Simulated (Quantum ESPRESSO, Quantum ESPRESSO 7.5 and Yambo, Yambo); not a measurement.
## Quasiparticle gap of BeTe (F-43m) in Yambo

How does a plane-wave GW calculation on BeTe (F-43m) run from the first input to the gap?

Program: Quantum ESPRESSO 7.5 and Yambo 5.3.0. Level of theory: PBE and many-body steps on it, plane waves. Results are calculated unless marked as measured.

**Experimental background.**

- Gap 2.8 eV: absolute (indirect, Gamma to X) gap, second literature value; film (quoted from earlier experiment) (quoted in “The band structure of BeTe - a combined experimental and theoretical study”, 1997, arxiv:cond-mat/9712266).

- Gap 2.7 eV: absolute (indirect, Gamma to X) gap; bulk crystal (quoted from earlier experiment) (quoted in “The band structure of BeTe - a combined experimental and theoretical study”, 1997, arxiv:cond-mat/9712266).

## (1) Set-up

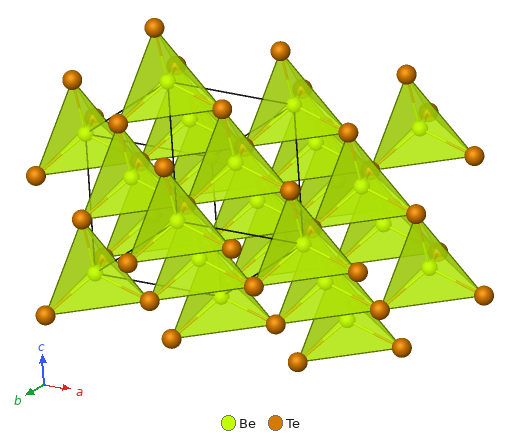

The starting structure, seen from a free direction (beryllium green, tellurium orange). 2×1×1 cells are drawn. This picture shows the conventional cell, with its axes. Some periodic images of atoms are drawn too.

Structure file:

```cif
data_structure
_symmetry_space_group_name_H-M 'F-43m'
_symmetry_Int_Tables_number 216
_cell_length_a 5.6629
_cell_length_b 5.6629
_cell_length_c 5.6629
_cell_angle_alpha 90.000
_cell_angle_beta 90.000
_cell_angle_gamma 90.000
_cell_volume 181.60
loop_
_atom_site_label
_atom_site_type_symbol
_atom_site_symmetry_multiplicity
_atom_site_Wyckoff_symbol
_atom_site_fract_x
_atom_site_fract_y
_atom_site_fract_z
_atom_site_occupancy
Be1 Be 4 a 0.00000 0.00000 0.00000 1
Te1 Te 4 c 0.25000 0.25000 0.25000 1
```

The cell and positions are those that the Materials Project relaxed with its own functionals (PBE, PBE+U or r2SCAN), kept fixed. Spin-orbit coupling is left out unless a step names it.

## (2) Ground state

This step: Quantum ESPRESSO 7.5; DFT, PBE, plane waves, norm-conserving pseudopotentials.

The ground-state density comes first.

pw.in

```
&control
  calculation = 'scf'
  prefix = 'x'
  outdir = 'o'
  pseudo_dir = 'pseudo'
/
&system
  ibrav = 0
  nat = 2
  ntyp = 2
  ecutwfc = 88.0
  nbnd = 19
  force_symmorphic = .true.
/
&electrons
  conv_thr = 1e-10
  electron_maxstep = 80
  mixing_beta = 0.5
/
ATOMIC_SPECIES
  Be 9.012 Be.upf
  Te 127.6 Te.upf
CELL_PARAMETERS angstrom
  -0.0000000000 2.8314587876 2.8314587876
  2.8314587876 0.0000000000 2.8314587876
  2.8314587876 2.8314587876 0.0000000000
ATOMIC_POSITIONS crystal
  Be 0.0000000000 0.0000000000 0.0000000000
  Te 0.7500000000 0.7500000000 0.7500000000
K_POINTS automatic
  6 6 6 0 0 0
```

Command:

```sh
$ OMP_NUM_THREADS=1 mpirun -n 4 pw.x -nk 4 -in pw.in > pw.out
```

Output:

```text
Program PWSCF v.7.5 starts

     This program is part of the open-source Quantum ESPRESSO suite
     for quantum simulation of materials; please cite
         "P. Giannozzi et al., J. Phys.:Condens. Matter 21 395502 (2009);
         "P. Giannozzi et al., J. Phys.:Condens. Matter 29 465901 (2017);
         "P. Giannozzi et al., J. Chem. Phys. 152 154105 (2020);
     in publications or presentations arising from this work. More details at
     Message from routine setup:
     using ibrav=0 with symmetry is DISCOURAGED, use correct ibrav instead

     G-vector sticks info

     bravais-lattice index     =            0
     lattice parameter (alat)  =       7.5670  a.u.
     unit-cell volume          =     306.3778 (a.u.)^3
     number of atoms/cell      =            2
     number of atomic types    =            2
     number of electrons       =        28.00
     number of Kohn-Sham states=           19
     kinetic-energy cutoff     =      88.0000  Ry
     charge density cutoff     =     352.0000  Ry
     scf convergence threshold =      1.0E-10
     mixing beta               =       0.5000
     number of iterations used =            8  plain     mixing
     Exchange-correlation= PBE
                           (   1   4   3   4   0   0   0)

     celldm(1)=   7.567007  celldm(2)=   0.000000  celldm(3)=   0.000000
     celldm(4)=   0.000000  celldm(5)=   0.000000  celldm(6)=   0.000000

     crystal axes: (cart. coord. in units of alat)
               a(1) = (  -0.000000   0.707107   0.707107 )
               a(2) = (   0.707107   0.000000   0.707107 )
               a(3) = (   0.707107   0.707107   0.000000 )

     reciprocal axes: (cart. coord. in units 2 pi/alat)
               b(1) = ( -0.707107  0.707107  0.707107 )
               b(2) = (  0.707107 -0.707107  0.707107 )
               b(3) = (  0.707107  0.707107 -0.707107 )
     Pseudo is Norm-conserving, Zval =  4.0
     Generated using ONCVPSP code by D. R. Hamann
     Using radial grid of 1358 points,  4 beta functions with:
     Pseudo is Norm-conserving + core correction, Zval = 24.0
     Generated using ONCVPSP code by D. R. Hamann
     Using radial grid of 1294 points,  8 beta functions with:
     Be                4.00     9.01200     Be( 1.00)
     Te               24.00   127.60000     Te( 1.00)

     24 Sym. Ops. (no inversion) found

   Cartesian axes

     site n.     atom                  positions (alat units)
         1        Be     tau(   1) = (   0.0000000   0.0000000   0.0000000  )
         2        Te     tau(   2) = (   1.0606602   1.0606602   1.0606602  )

     number of k points=    16
                       cart. coord. in units 2pi/alat
        k(    1) = (   0.0000000   0.0000000   0.0000000), wk =   0.0092593
        k(    2) = (   0.1178511   0.1178511  -0.1178511), wk =   0.0740741
        k(    3) = (   0.2357023   0.2357023  -0.2357023), wk =   0.0740741
        k(    4) = (  -0.3535534  -0.3535534   0.3535534), wk =   0.0370370
        k(    5) = (   0.2357023   0.0000000  -0.0000000), wk =   0.0555556
        k(    6) = (   0.3535534   0.1178511  -0.1178511), wk =   0.2222222
        k(    7) = (  -0.2357023  -0.4714045   0.4714045), wk =   0.2222222
        k(    8) = (  -0.1178511  -0.3535534   0.3535534), wk =   0.2222222
        k(    9) = (   0.0000000  -0.2357023   0.2357023), wk =   0.1111111
        k(   10) = (   0.4714045   0.0000000  -0.0000000), wk =   0.0555556
     [... 4 further rows ...]
        k(   15) = (  -0.1178511  -0.3535534   0.5892557), wk =   0.2222222
        k(   16) = (  -0.7071068   0.2357023   0.0000000), wk =   0.1111111

     Dense  grid:    34327 G-vectors     FFT dimensions: (  45,  45,  45)

     Initial potential from superposition of free atoms

     starting charge      27.9996, renormalised to      28.0000
     Starting wfcs are   15 randomized atomic wfcs +    4 random wfcs

     per-process dynamical memory:    27.1 Mb

     Self-consistent Calculation

     iteration #  1     ecut=    88.00 Ry     beta= 0.50

     Threshold (ethr) on eigenvalues was too large:
     Diagonalizing with lowered threshold

     total energy              =    -588.95475943 Ry
     estimated scf accuracy    <       0.03227431 Ry

     iteration #  2     ecut=    88.00 Ry     beta= 0.50

     total energy              =    -588.95643516 Ry
     estimated scf accuracy    <       0.00414585 Ry

     iteration #  3     ecut=    88.00 Ry     beta= 0.50

     total energy              =    -588.95666792 Ry
     estimated scf accuracy    <       0.00028314 Ry

     iteration #  4     ecut=    88.00 Ry     beta= 0.50

     total energy              =    -588.95669241 Ry
     estimated scf accuracy    <       0.00001333 Ry

     iteration #  5     ecut=    88.00 Ry     beta= 0.50

     total energy              =    -588.95669469 Ry
     estimated scf accuracy    <       0.00000053 Ry

     iteration #  6     ecut=    88.00 Ry     beta= 0.50

     total energy              =    -588.95669488 Ry
     estimated scf accuracy    <       0.00000001 Ry

     iteration #  7     ecut=    88.00 Ry     beta= 0.50

     total energy              =    -588.95669489 Ry
     estimated scf accuracy    <          4.4E-09 Ry

     iteration #  8     ecut=    88.00 Ry     beta= 0.50

     total energy              =    -588.95669489 Ry
     estimated scf accuracy    <          3.4E-10 Ry

     iteration #  9     ecut=    88.00 Ry     beta= 0.50

     End of self-consistent calculation

          k = 0.0000 0.0000 0.0000 (  4279 PWs)   bands (ev):

  -150.4589-100.4840-100.4840-100.4840 -91.9314 -27.7629 -27.7629 -27.7629
   -27.7508 -27.7508  -3.7514   8.4384   8.4384   8.4384  12.0832  12.0832
    12.0832  12.1482  16.7384

          k = 0.1179 0.1179-0.1179 (  4285 PWs)   bands (ev):

  -150.4589-100.4840-100.4840-100.4840 -91.9314 -27.7621 -27.7621 -27.7621
   -27.7510 -27.7510  -3.4996   6.4828   8.0719   8.0719  11.8896  12.6145
    12.6145  14.1380  17.3592

          k = 0.2357 0.2357-0.2357 (  4272 PWs)   bands (ev):

  -150.4589-100.4840-100.4840-100.4840 -91.9313 -27.7612 -27.7606 -27.7606
   -27.7506 -27.7506  -2.8730   4.0717   7.5445   7.5445  11.6015  13.0798
    13.0798  16.1943  17.7324

          k =-0.3536-0.3536 0.3536 (  4314 PWs)   bands (ev):

     [... further k-points ...]

     highest occupied, lowest unoccupied level (ev):     8.4384   10.4653

!    total energy              =    -588.95669489 Ry
     estimated scf accuracy    <          3.5E-11 Ry

     The total energy is the sum of the following terms:
     one-electron contribution =    -453.99447766 Ry
     hartree contribution      =     210.24226870 Ry
     xc contribution           =     -77.18162023 Ry
     ewald contribution        =    -268.02286570 Ry

     convergence has been achieved in   9 iterations

     XML data file, charge density, pseudopotentials, collected wavefunctions

=------------------------------------------------------------------------------=
   JOB DONE.
=------------------------------------------------------------------------------=
```

Run time: 7 s. Hardware: 4 MPI ranks of Arm Neoverse V1, shared host; peak memory 0.27 GiB; 28 s of CPU time.

Numbers from this step:

```yaml
total_energy: -8013.1641 eV
gap: 2.027 eV
k_of_the_valence_top: 0, 0, 0
k_of_the_conduction_bottom: 0, -0.5, -0.5
least_direct_gap: 3.645 eV
```

The gap is indirect, with the least direct gap 1.62 eV higher.

## (3) Bands along the symmetry lines

The cheap functional maps the bands first; the places of the edges decide which points the dearer methods must see.

pw.in

```
&control
  calculation = 'bands'
  prefix = 'x'
  outdir = 'o'
  pseudo_dir = 'pseudo'
/
&system
  ibrav = 0
  nat = 2
  ntyp = 2
  ecutwfc = 88.0
  nbnd = 20
  force_symmorphic = .true.
/
&electrons
  conv_thr = 1e-9
  electron_maxstep = 80
  diago_full_acc = .true.
  diago_thr_init = 5e-6
/
ATOMIC_SPECIES
  Be 9.012 Be.upf
  Te 127.6 Te.upf
CELL_PARAMETERS angstrom
  -0.0000000000 2.8314587876 2.8314587876
  2.8314587876 0.0000000000 2.8314587876
  2.8314587876 2.8314587876 0.0000000000
ATOMIC_POSITIONS crystal
  Be 0.0000000000 0.0000000000 0.0000000000
  Te 0.7500000000 0.7500000000 0.7500000000
K_POINTS crystal
  50
  0.00000000 0.00000000 0.00000000 1
  -0.06250000 -0.06250000 0.00000000 1
  -0.12500000 -0.12500000 0.00000000 1
  -0.18750000 -0.18750000 0.00000000 1
  -0.25000000 -0.25000000 0.00000000 1
  -0.31250000 -0.31250000 0.00000000 1
  -0.37500000 -0.37500000 0.00000000 1
  -0.43750000 -0.43750000 0.00000000 1
  -0.50000000 -0.50000000 0.00000000 1
  -0.48437500 -0.48437500 0.03125000 1
  -0.46875000 -0.46875000 0.06250000 1
  -0.45312500 -0.45312500 0.09375000 1
  -0.43750000 -0.43750000 0.12500000 1
  -0.42187500 -0.42187500 0.15625000 1
  -0.40625000 -0.40625000 0.18750000 1
  -0.39062500 -0.39062500 0.21875000 1
  -0.37500000 -0.37500000 0.25000000 1
  -0.37500000 0.00000000 0.37500000 1
  -0.32812500 0.00000000 0.32812500 1
  -0.28125000 0.00000000 0.28125000 1
  -0.23437500 0.00000000 0.23437500 1
  -0.18750000 0.00000000 0.18750000 1
  -0.14062500 0.00000000 0.14062500 1
  -0.09375000 0.00000000 0.09375000 1
  -0.04687500 0.00000000 0.04687500 1
  0.00000000 0.00000000 0.00000000 1
  0.00000000 0.00000000 0.06250000 1
  0.00000000 0.00000000 0.12500000 1
  0.00000000 0.00000000 0.18750000 1
  0.00000000 0.00000000 0.25000000 1
  0.00000000 0.00000000 0.31250000 1
  0.00000000 0.00000000 0.37500000 1
  0.00000000 0.00000000 0.43750000 1
  -0.00000000 -0.00000000 0.50000000 1
  -0.06250000 -0.03125000 0.46875000 1
  -0.12500000 -0.06250000 0.43750000 1
  -0.18750000 -0.09375000 0.40625000 1
  -0.25000000 -0.12500000 0.37500000 1
  -0.31250000 -0.15625000 0.34375000 1
  -0.37500000 -0.18750000 0.31250000 1
  -0.43750000 -0.21875000 0.28125000 1
  -0.50000000 -0.25000000 0.25000000 1
  -0.50000000 -0.28125000 0.21875000 1
  -0.50000000 -0.31250000 0.18750000 1
  -0.50000000 -0.34375000 0.15625000 1
  -0.50000000 -0.37500000 0.12500000 1
  -0.50000000 -0.40625000 0.09375000 1
  -0.50000000 -0.43750000 0.06250000 1
  -0.50000000 -0.46875000 0.03125000 1
  -0.50000000 -0.50000000 0.00000000 1
```

Output:

```text
[banner, memory and clock lines left out]
Program PWSCF v.7.5 starts

     Atomic positions and unit cell read from directory:
     o/x.save/

     Message from routine setup:
     using ibrav=0 with symmetry is DISCOURAGED, use correct ibrav instead

     G-vector sticks info

     bravais-lattice index     =            0
     lattice parameter (alat)  =       7.5670  a.u.
     unit-cell volume          =     306.3778 (a.u.)^3
     number of atoms/cell      =            2
     number of atomic types    =            2
     number of electrons       =        28.00
     number of Kohn-Sham states=           20
     kinetic-energy cutoff     =      88.0000  Ry
     charge density cutoff     =     352.0000  Ry
     Exchange-correlation= PBE
                           (   1   4   3   4   0   0   0)

     celldm(1)=   7.567007  celldm(2)=   0.000000  celldm(3)=   0.000000
     celldm(4)=   0.000000  celldm(5)=   0.000000  celldm(6)=   0.000000

     crystal axes: (cart. coord. in units of alat)
               a(1) = (  -0.000000   0.707107   0.707107 )
               a(2) = (   0.707107   0.000000   0.707107 )
               a(3) = (   0.707107   0.707107   0.000000 )

     reciprocal axes: (cart. coord. in units 2 pi/alat)
               b(1) = ( -0.707107  0.707107  0.707107 )
               b(2) = (  0.707107 -0.707107  0.707107 )
               b(3) = (  0.707107  0.707107 -0.707107 )
     Pseudo is Norm-conserving, Zval =  4.0
     Generated using ONCVPSP code by D. R. Hamann
     Using radial grid of 1358 points,  4 beta functions with:
     Pseudo is Norm-conserving + core correction, Zval = 24.0
     Generated using ONCVPSP code by D. R. Hamann
     Using radial grid of 1294 points,  8 beta functions with:
     Be                4.00     9.01200     Be( 1.00)
     Te               24.00   127.60000     Te( 1.00)

     24 Sym. Ops. (no inversion) found

   Cartesian axes

     site n.     atom                  positions (alat units)
         1        Be     tau(   1) = (   0.0000000   0.0000000   0.0000000  )
         2        Te     tau(   2) = (   1.0606602   1.0606602   1.0606602  )

     number of k points=    50
                       cart. coord. in units 2pi/alat
        k(    1) = (   0.0000000   0.0000000   0.0000000), wk =   0.0400000
        k(    2) = (   0.0000000   0.0000000  -0.0883883), wk =   0.0400000
        k(    3) = (   0.0000000   0.0000000  -0.1767767), wk =   0.0400000
[...]
[... 38 further rows ...]
        k(   49) = (   0.0441942  -0.0000000  -0.7071068), wk =   0.0400000
        k(   50) = (   0.0000000   0.0000000  -0.7071068), wk =   0.0400000

     Dense  grid:    34327 G-vectors     FFT dimensions: (  45,  45,  45)

     The potential is recalculated from file :
     o/x.save/charge-density

     Starting wfcs are   15 randomized atomic wfcs +    5 random wfcs

     Band Structure Calculation

     End of band structure calculation

          k = 0.0000 0.0000 0.0000 (  4279 PWs)   bands (ev):

  -150.4588-100.4840-100.4840-100.4840 -91.9314 -27.7629 -27.7629 -27.7629
   -27.7508 -27.7508  -3.7514   8.4384   8.4384   8.4384  12.0832  12.0832
    12.0832  12.1482  16.7384  18.8475

          k = 0.0000 0.0000-0.0884 (  4288 PWs)   bands (ev):

  -150.4588-100.4840-100.4840-100.4840 -91.9314 -27.7629 -27.7626 -27.7626
   -27.7512 -27.7507  -3.7028   8.1040   8.2469   8.2469  11.9582  12.3498
    12.3498  12.5090  16.8821  17.8902

          k = 0.0000 0.0000-0.1768 (  4280 PWs)   bands (ev):

  -150.4588-100.4840-100.4840-100.4840 -91.9314 -27.7628 -27.7618 -27.7618
   -27.7513 -27.7504  -3.5595   7.3486   7.8013   7.8013  11.7058  13.0178
    13.0178  13.1562  16.6059  17.5977

          k =-0.0000 0.0000-0.2652 (  4264 PWs)   bands (ev):

[...]
k = 0.0000 0.0000-0.3536 (  4256 PWs)   bands (ev):

[...]
k = 0.0000-0.0000-0.4419 (  4260 PWs)   bands (ev):

[...]
k =-0.0000 0.0000-0.5303 (  4276 PWs)   bands (ev):

[...]
k = 0.0000-0.0000-0.6187 (  4272 PWs)   bands (ev):

[...]
k = 0.5303-0.0000-0.5303 (  4272 PWs)   bands (ev):

[...]
k = 0.0000 0.0000 0.0000 (  4279 PWs)   bands (ev):

[...]
k = 0.1326 0.0000-0.7071 (  4260 PWs)   bands (ev):

[...]
k = 0.0884-0.0000-0.7071 (  4258 PWs)   bands (ev):

[...]
k = 0.0442-0.0000-0.7071 (  4258 PWs)   bands (ev):

  -150.4588-100.4840-100.4840-100.4840 -91.9314 -27.7637 -27.7567 -27.7566
   -27.7527 -27.7484  -1.9773   3.4354   5.8247   5.8357  10.5359  11.2155
    17.9953  18.0036  19.8361  21.0507

          k = 0.0000 0.0000-0.7071 (  4264 PWs)   bands (ev):

  -150.4588-100.4840-100.4840-100.4840 -91.9314 -27.7640 -27.7567 -27.7567
   -27.7528 -27.7484  -1.9784   3.4227   5.8607   5.8607  10.4653  11.1494
    18.0844  18.0844  19.9022  21.2690

     XML data file, pseudopotentials, collected wavefunctions
```

Wall time 5.7 s (4 MPI ranks); peak memory 0.24 GiB.

This step gave:

```yaml
gap: 2.027 eV
k_of_the_valence_top: 0, 0, 0
k_of_the_conduction_bottom: -0.5, -0.5, 0
least_direct_gap: 3.645 eV
```

The gap is 2.027 eV, as in the run before at this level.

Electronic bands along the path, in eV, zero at the top of the highest filled band:

```tsv
point	band 11	band 12	band 13	band 14	band 15	band 16	band 17	band 18
Γ	-12.19	0.00	0.00	0.00	3.64	3.64	3.64	3.71
X	-10.42	-5.02	-2.58	-2.58	2.03	2.71	9.65	9.65
U	-10.44	-4.67	-3.78	-2.17	2.75	5.28	7.86	8.13
jump to K	-10.44	-4.67	-3.78	-2.17	2.75	5.28	7.86	8.13
Γ	-12.19	0.00	0.00	0.00	3.64	3.64	3.64	3.71
L	-10.89	-5.43	-1.10	-1.10	3.05	4.62	4.62	7.84
W	-10.39	-4.50	-3.60	-3.12	5.30	5.54	5.60	6.15
X	-10.42	-5.02	-2.58	-2.58	2.03	2.71	9.65	9.65
```

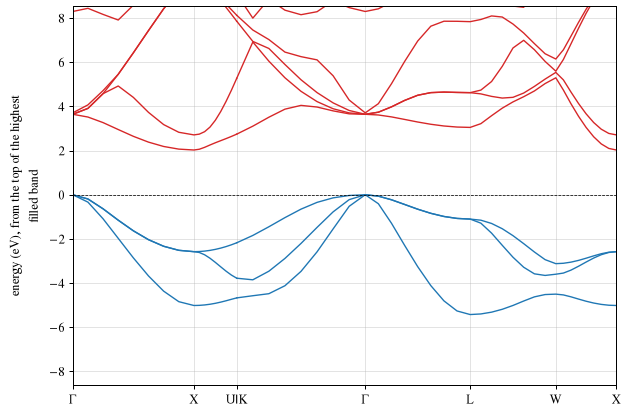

Electronic bands along the path; lines of filled and empty bands in two colours.

[end of part 1 of 3]

[Paths, hosts, dates, memory and timing lines, banners, echoed tables and standing remarks are left out of the program output.]

[Logs are printed without paths, hosts, clocks, repeated set-up lines and the standing remarks that a program may print on its own settings, such as how far it seeks lower states.]

[Runs of the session that timed out or met a known fault of the program may be left out.]

[Hosts, paths, dates, database ids (printed as entryN), source tags and the programs' standing remarks are cut or masked in the printed files.]
